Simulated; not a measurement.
# RbCOF3 (P2_1/c): the host for defect calculations, part 4 of 4

Before any defect goes in: RbCOF3 (P2_1/c) at rest, and how it screens a charge.

Plane-wave PAW DFT, PBEsol; relaxation of the host's cell and atoms; PAW set soft_1 (the session's first sound run).

So far. Step 3 (Dielectric tensors of the host): The principal values of the electronic dielectric tensor are 1.96, 1.98 and 2.02. The principal values of the static dielectric tensor are 5.62, 5.77 and 6.98.

## (7) Defect free supercell relaxed from displaced atoms

This step: plane-wave PAW DFT, PBEsol; relaxation of the defect-free supercell from random displacements, a test of the host's stability; PAW set soft_1.

pristine.rattled/input.yaml reads:

```yaml
crystal:
  lattice:
    - [-0.1159795649, 7.408268951, 8.9569983964]
    - [5.5975476312, 0.0, 8.8998474833]
    - [5.7135271961, 7.408268951, -0.0571509131]
  atoms:
    - { symbol: Rb, position: [0.0544283554, 0.119755399, 0.6030576955] }
    - { symbol: Rb, position: [0.5544283554, 0.619755399, 0.1030576955] }
    - { symbol: Rb, position: [0.4455716446, 0.380244601, 0.8969423045] }
    - { symbol: Rb, position: [0.9455716446, 0.880244601, 0.3969423045] }
    - { symbol: Rb, position: [0.1030576955, 0.2227585501, 0.0544283554] }
    - { symbol: Rb, position: [0.6030576955, 0.7227585501, 0.5544283554] }
    - { symbol: Rb, position: [0.3969423045, 0.2772414499, 0.4455716446] }
    - { symbol: Rb, position: [0.8969423045, 0.7772414499, 0.9455716446] }
    - { symbol: C, position: [0.2696473751, 0.8052291634, 0.9333297441] }
    - { symbol: C, position: [0.7696473751, 0.3052291634, 0.4333297441] }
    - { symbol: C, position: [0.2303526249, 0.6947708366, 0.5666702559] }
    - { symbol: C, position: [0.7303526249, 0.1947708366, 0.0666702559] }
    - { symbol: C, position: [0.4333297441, -0.0082062826, 0.2696473751] }
    - { symbol: C, position: [0.9333297441, 0.4917937174, 0.7696473751] }
    - { symbol: C, position: [0.0666702559, 0.5082062826, 0.2303526249] }
    - { symbol: C, position: [0.5666702559, 1.0082062826, 0.7303526249] }
    - { symbol: O, position: [0.4121068787, 0.67871153, 0.8835907272] }
    - { symbol: O, position: [0.9121068787, 0.17871153, 0.3835907272] }
    - { symbol: O, position: [0.0878931213, 0.82128847, 0.6164092728] }
    - { symbol: O, position: [0.5878931213, 0.32128847, 0.1164092728] }
    - { symbol: O, position: [0.3835907272, 0.0255908642, 0.4121068787] }
    - { symbol: O, position: [0.8835907272, 0.5255908642, 0.9121068787] }
    - { symbol: O, position: [0.1164092728, 0.4744091358, 0.0878931213] }
    - { symbol: O, position: [0.6164092728, 0.9744091358, 0.5878931213] }
    - { symbol: F, position: [0.2339407153, 0.9479605915, 0.8302570745] }
    - { symbol: F, position: [0.7339407153, 0.4479605915, 0.3302570745] }
    - { symbol: F, position: [0.2660592847, 0.5520394085, 0.6697429255] }
    - { symbol: F, position: [0.7660592847, 0.0520394085, 0.1697429255] }
    - { symbol: F, position: [0.3302570745, -0.0121583813, 0.2339407153] }
    - { symbol: F, position: [0.8302570745, 0.4878416187, 0.7339407153] }
    - { symbol: F, position: [0.1697429255, 0.5121583813, 0.2660592847] }
    - { symbol: F, position: [0.6697429255, 1.0121583813, 0.7660592847] }
    - { symbol: F, position: [0.2129493063, 0.8715644234, 0.0860743477] }
    - { symbol: F, position: [0.7129493063, 0.3715644234, 0.5860743477] }
    - { symbol: F, position: [0.2870506937, 0.6284355766, 0.4139256523] }
    - { symbol: F, position: [0.7870506937, 0.1284355766, 0.9139256523] }
    - { symbol: F, position: [0.0860743477, 0.3294119226, 0.7129493063] }
    - { symbol: F, position: [0.5860743477, 0.8294119226, 0.2129493063] }
    - { symbol: F, position: [0.4139256523, 0.1705880774, 0.7870506937] }
    - { symbol: F, position: [0.9139256523, 0.6705880774, 0.2870506937] }
    - { symbol: F, position: [0.0344460848, 0.4044212338, 0.3544906253] }
    - { symbol: F, position: [0.5344460848, 0.9044212338, 0.8544906253] }
    - { symbol: F, position: [0.4655539152, 0.0955787662, 0.1455093747] }
    - { symbol: F, position: [0.9655539152, 0.5955787662, 0.6455093747] }
    - { symbol: F, position: [0.3544906253, 0.706642056, 0.5344460848] }
    - { symbol: F, position: [0.8544906253, 0.206642056, 0.0344460848] }
    - { symbol: F, position: [0.1455093747, 0.793357944, 0.9655539152] }
    - { symbol: F, position: [0.6455093747, 0.293357944, 0.4655539152] }
basis:
  ecutwfc: 420
  xc_grid: 2
hamiltonian:
  xc: pbesol
  pseudopotentials: { kind: paw, paw: { folder: soft_1 }, xc_functional: pbe }
kpoints:
  mp_grid: { grid: [1, 1, 1], shift: [0.25, 0.25, 0.25] }
scf:
  occupations: { method: fermi_dirac, width: 0.01 }
  max_iter: 80
output:
  forces: true
relax:
  f_tol: 0.01
  max_steps: 120
  random_displacement: { amplitude: 0.08, seed: 6097 }
checkpoint:
  write: "../pristine.rattled.run"
  compress: false
  write_wavefunctions: false
  write_every: 100000
```

The run is started by

```
$ dft run input.yaml --threads 4 --pin off --max-ram 15073MiB --backend cpu --events-out ev --progress --plain --runs-dir out
```

Numbers of over 12 decimals in the logs are rounded to 6 here.

Output:

```text
[...]
Crystal: 48 atoms, lattice volume = 758.154 Å³
Basis set: ecut = 420 eV, 14837 PW (Γ), exchange–correlation on 160×144×128 points (8 copies of the dense FFT grid, shifted against one another)
Bands: 208, of which v1, the nominal top of the filled ones, is band 160 counted from 1 (159 counted from 0)
Symmetry: 1 space group operations
k-points: 1
[...]
SCF iter   1: F=—  HF=-51475.217135 eV  |F-HF|=—  |Δ(HF+E_count)|=         —  Δρ=1.34e-1  dr2=1.70e2  ethr=3.10e-3  ⟨swp⟩=6.0  Hψ=907  notcnv=0  defer=37
[...]
SCF iter  11: F=-51415.093850 eV  HF=-51415.093850 eV  |F-HF|=1.67e-7  |Δ(HF+E_count)|=   4.75e-6  Δρ=1.43e-5  dr2=1.25e-6  ethr=7.81e-10  ⟨swp⟩=3.0  Hψ=810  notcnv=0
SCF 1 converged in 11 iterations: F = -51415.093850 eV  dr2 = 1.25e-6
[...]
relax step   1: F+E_penalty+E_count = -51415.09385043 eV  Δ(F+E_penalty+E_count) = +0.000e0 eV  max|allowed force component| = 1.087e1 eV/Å  Δτ_max = 0.0000 Å  (11 SCF iters, dr2 threshold 2.50e-6 eV, accepted)
[...]
relax step   2: F+E_penalty+E_count = -51417.64123831 eV  Δ(F+E_penalty+E_count) = -2.547e0 eV  max|allowed force component| = 3.075e0 eV/Å  Δτ_max = 0.1949 Å  (7 SCF iters, dr2 threshold 1.00e-4 eV, accepted)
relax step   3: F+E_penalty+E_count = -51418.27533952 eV  Δ(F+E_penalty+E_count) = -6.341e-1 eV  max|allowed force component| = 5.087e-1 eV/Å  Δτ_max = 0.1514 Å  (7 SCF iters, dr2 threshold 1.00e-4 eV, accepted)
relax step   4: F+E_penalty+E_count = -51418.33508568 eV  Δ(F+E_penalty+E_count) = -5.975e-2 eV  max|allowed force component| = 2.502e-1 eV/Å  Δτ_max = 0.1060 Å  (7 SCF iters, dr2 threshold 1.62e-5 eV, accepted)
relax step   5: F+E_penalty+E_count = -51418.35698271 eV  Δ(F+E_penalty+E_count) = -2.190e-2 eV  max|allowed force component| = 2.384e-2 eV/Å  Δτ_max = 0.0642 Å  (7 SCF iters, dr2 threshold 3.91e-6 eV, accepted)
relax step   6: F+E_penalty+E_count = -51418.35877499 eV  Δ(F+E_penalty+E_count) = -1.792e-3 eV  max|allowed force component| = 5.242e-3 eV/Å  Δτ_max = 0.0252 Å  (8 SCF iters, accepted)
SCF iter   1: F=—  HF=-51418.361471 eV  |F-HF|=—  |Δ(HF+E_count)|=         —  Δρ=2.20e-3  dr2=8.93e-3  ethr=3.19e-5  ⟨swp⟩=5.0  Hψ=428  notcnv=0  defer=40
[...]
SCF iter   7: F=-51418.359025 eV  HF=-51418.359025 eV  |F-HF|=2.17e-8  |Δ(HF+E_count)|=   9.86e-8  Δρ=1.96e-6  dr2=2.65e-8  ethr=3.13e-11  ⟨swp⟩=4.0  Hψ=660  notcnv=0
SCF 7 converged in 7 iterations: F = -51418.359025 eV  dr2 = 2.65e-8
relax step   7: F+E_penalty+E_count = -51418.35902471 eV  Δ(F+E_penalty+E_count) = -2.497e-4 eV  max|allowed force component| = 6.198e-3 eV/Å  Δτ_max = 0.0176 Å  (7 SCF iters, accepted)
SCF converged after 7 iterations
Free energy (F): -51418.359025 eV
[...]
Internal energy: -51418.359025 eV  (E = F + TS)
E sigma→0 (E₀):  -51418.359025 eV
Fermi energy:    4.230696 eV
[...]
--- Forces (eV/Å), atoms counted from 1 ---
  atom   1  Rb    -0.00099030     0.00078231     0.00023951
  atom   2  Rb     0.00050761    -0.00060871    -0.00017945
  atom   3  Rb     0.00036911    -0.00047101    -0.00060247
  atom   4  Rb    -0.00006437     0.00037824     0.00012503
  atom   5  Rb    -0.00025811     0.00143817     0.00059919
  atom   6  Rb     0.00069716     0.00001920     0.00050357
  atom   7  Rb     0.00038848    -0.00103861    -0.00085296
  atom   8  Rb    -0.00046717    -0.00014199    -0.00008652
  atom   9  C      0.00237902     0.00336920    -0.00182927
  atom  10  C     -0.00046884     0.00362339    -0.00147553
  atom  11  C     -0.00112063    -0.00301153     0.00193093
  atom  12  C     -0.00081007    -0.00254705     0.00067335
  atom  13  C      0.00619854     0.00222427     0.00252808
  atom  14  C     -0.00261447     0.00004945     0.00224862
  atom  15  C     -0.00093680    -0.00004219    -0.00178467
  atom  16  C     -0.00179710    -0.00280340    -0.00290696
  atom  17  O     -0.00090354    -0.00065463     0.00090604
  atom  18  O      0.00150394    -0.00145213     0.00089626
  atom  19  O      0.00051145     0.00022099    -0.00157169
  atom  20  O     -0.00031038     0.00096868     0.00000115
  atom  21  O     -0.00404264    -0.00249200    -0.00039090
  atom  22  O      0.00050552     0.00027575    -0.00032501
  atom  23  O      0.00097405     0.00055472     0.00009667
  atom  24  O      0.00144128     0.00149281     0.00071505
  atom  25  F     -0.00060242    -0.00066946     0.00002344
  atom  26  F     -0.00015501    -0.00077438     0.00150254
  atom  27  F      0.00046413     0.00081276    -0.00058608
  atom  28  F      0.00018501     0.00048708    -0.00079938
  atom  29  F     -0.00002318     0.00040155     0.00033797
  atom  30  F      0.00019336    -0.00013747    -0.00031738
  atom  31  F     -0.00019742    -0.00130536    -0.00064384
  atom  32  F     -0.00008383     0.00107410     0.00137409
  atom  33  F     -0.00144916    -0.00183479     0.00006523
  atom  34  F     -0.00078838    -0.00042948     0.00003788
  atom  35  F      0.00177051     0.00119234     0.00003797
  atom  36  F      0.00113063     0.00102200    -0.00034569
  atom  37  F      0.00215332    -0.00046227    -0.00082463
  atom  38  F     -0.00054534    -0.00000325     0.00001038
  atom  39  F     -0.00083566     0.00036458     0.00059830
  atom  40  F     -0.00033424     0.00063212     0.00007418
  atom  41  F     -0.00013882     0.00001440     0.00257250
  atom  42  F      0.00046261     0.00023132     0.00092459
  atom  43  F     -0.00120156    -0.00070920    -0.00235350
  atom  44  F      0.00056872     0.00030975    -0.00141864
  atom  45  F     -0.00081852     0.00101518    -0.00088341
  atom  46  F      0.00000695     0.00044081    -0.00026401
  atom  47  F     -0.00011032    -0.00134904     0.00140052
  atom  48  F     -0.00031461    -0.00045113     0.00001261
  max |Σ_I F_I| component: 2.85e-5 eV/Å
--- Relaxed structure (7 steps of the walk, 7 accepted, 0 SCFs on fresh bases) ---
  F+E_penalty+E_count = -51418.35902471 eV   max|allowed force component| = 6.198e-3 eV/Å
  atoms:
    - { symbol: Rb, position: [0.055129, 0.119767, 0.602970] }
    - { symbol: Rb, position: [0.555316, 0.619569, 0.103017] }
    - { symbol: Rb, position: [0.446218, 0.380113, 0.896981] }
    - { symbol: Rb, position: [0.946259, 0.880059, 0.396931] }
    - { symbol: Rb, position: [0.103510, 0.222734, 0.054519] }
    - { symbol: Rb, position: [0.603771, 0.722544, 0.554532] }
    - { symbol: Rb, position: [0.397937, 0.276981, 0.445465] }
    - { symbol: Rb, position: [0.897713, 0.777199, 0.945495] }
    - { symbol: C, position: [0.270347, 0.804987, 0.933710] }
    - { symbol: C, position: [0.770249, 0.305025, 0.433523] }
    - { symbol: C, position: [0.231120, 0.694736, 0.566445] }
    - { symbol: C, position: [0.731096, 0.194808, 0.066432] }
    - { symbol: C, position: [0.434261, -0.008404, 0.269648] }
    - { symbol: C, position: [0.934151, 0.491726, 0.769526] }
    - { symbol: C, position: [0.067121, 0.508126, 0.230458] }
    - { symbol: C, position: [0.567297, 1.008046, 0.730470] }
    - { symbol: O, position: [0.412893, 0.678670, 0.883645] }
    - { symbol: O, position: [0.912767, 0.178626, 0.383641] }
    - { symbol: O, position: [0.088590, 0.821113, 0.616335] }
    - { symbol: O, position: [0.588526, 0.321119, 0.116336] }
    - { symbol: O, position: [0.384433, 0.025233, 0.412204] }
    - { symbol: O, position: [0.884507, 0.525333, 0.912021] }
    - { symbol: O, position: [0.117016, 0.474412, 0.087920] }
    - { symbol: O, position: [0.616994, 0.974450, 0.587945] }
    - { symbol: F, position: [0.234046, 0.947818, 0.830760] }
    - { symbol: F, position: [0.734206, 0.447771, 0.330465] }
    - { symbol: F, position: [0.267185, 0.551968, 0.669482] }
    - { symbol: F, position: [0.767251, 0.052007, 0.169423] }
    - { symbol: F, position: [0.331074, -0.011792, 0.233548] }
    - { symbol: F, position: [0.830981, 0.487967, 0.733777] }
    - { symbol: F, position: [0.170293, 0.511482, 0.266625] }
    - { symbol: F, position: [0.670408, 1.011797, 0.766317] }
    - { symbol: F, position: [0.213964, 0.871337, 0.086322] }
    - { symbol: F, position: [0.713681, 0.371456, 0.586156] }
    - { symbol: F, position: [0.287718, 0.628309, 0.413791] }
    - { symbol: F, position: [0.787774, 0.128396, 0.913737] }
    - { symbol: F, position: [0.086862, 0.329360, 0.712636] }
    - { symbol: F, position: [0.586806, 0.829101, 0.212979] }
    - { symbol: F, position: [0.414575, 0.170398, 0.787341] }
    - { symbol: F, position: [0.914605, 0.670695, 0.287000] }
    - { symbol: F, position: [0.034291, 0.404595, 0.354454] }
    - { symbol: F, position: [0.535071, 0.904151, 0.854403] }
    - { symbol: F, position: [0.466929, 0.095259, 0.145725] }
    - { symbol: F, position: [0.966359, 0.595595, 0.645534] }
    - { symbol: F, position: [0.355115, 0.706973, 0.533877] }
    - { symbol: F, position: [0.855007, 0.207162, 0.033924] }
    - { symbol: F, position: [0.146327, 0.792651, 0.966579] }
    - { symbol: F, position: [0.646205, 0.292848, 0.466124] }
```

It took 28 s on 4 threads of Intel Xeon Platinum 8488C (Sapphire Rapids), shared host; peak memory 1.3 GiB; 1.7 min of CPU time.

The steps of the relaxation:

```
step  energy less that of the first step (eV)  largest force component (eV/Å)
   1                                   0.0000                         10.8740
   2                                  -2.5474                          3.0752
   3                                  -3.1815                          0.5087
   4                                  -3.2412                          0.2502
   5                                  -3.2631                          0.0238
   6                                  -3.2649                          0.0052
   7                                  -3.2652                          0.0062
```

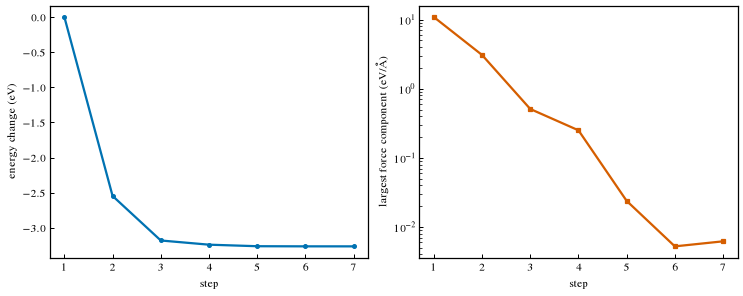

Energy and largest force along the relaxation.

The relaxation ends 68 meV an atom lower than the displaced start, with a largest force component of 0.0062 eV/Å.

## (8) Results

- primitive cell vectors, lengths: 5.714, 7.408, 8.958 Å
- electronic dielectric constant: principal values (1.96, 1.98, 2.02)
- static dielectric constant: principal values (5.62, 5.77, 6.98)
- gap on the k-mesh of the response run (PBEsol): 6.34 eV
- supercell relaxed in its symmetry less the displaced and relaxed one: 0.000 eV
- energy an atom at one point at (¼, ¼, ¼) less that on the dense mesh: 0.000 eV

In words: Step 7: The energy fell by 3.265 eV from the randomly displaced start; against the sites as typed, F47 ends farthest off, by 0.01 Å, once the mean shift is taken out. The displaced cell ends within 0.01 eV of the symmetric one relaxed in its symmetry, so no lower structure shows in this supercell. The k-mesh can miss the band edges, so this gap is an upper bound at this level. All at zero temperature.

[Logs are printed without paths, hosts, clocks, repeated set-up lines and the standing remarks that a program may print on its own settings, such as how far it seeks lower states.]

[Hosts, paths, dates, database ids (printed as entryN), source tags and the programs' standing remarks are cut or masked in the printed files.]

[Runs of the host that timed out are not shown.]

[For some hosts the program warned that the k-mesh of the response run may be too coarse for force constants and the static dielectric constant; such warnings are not always shown.]
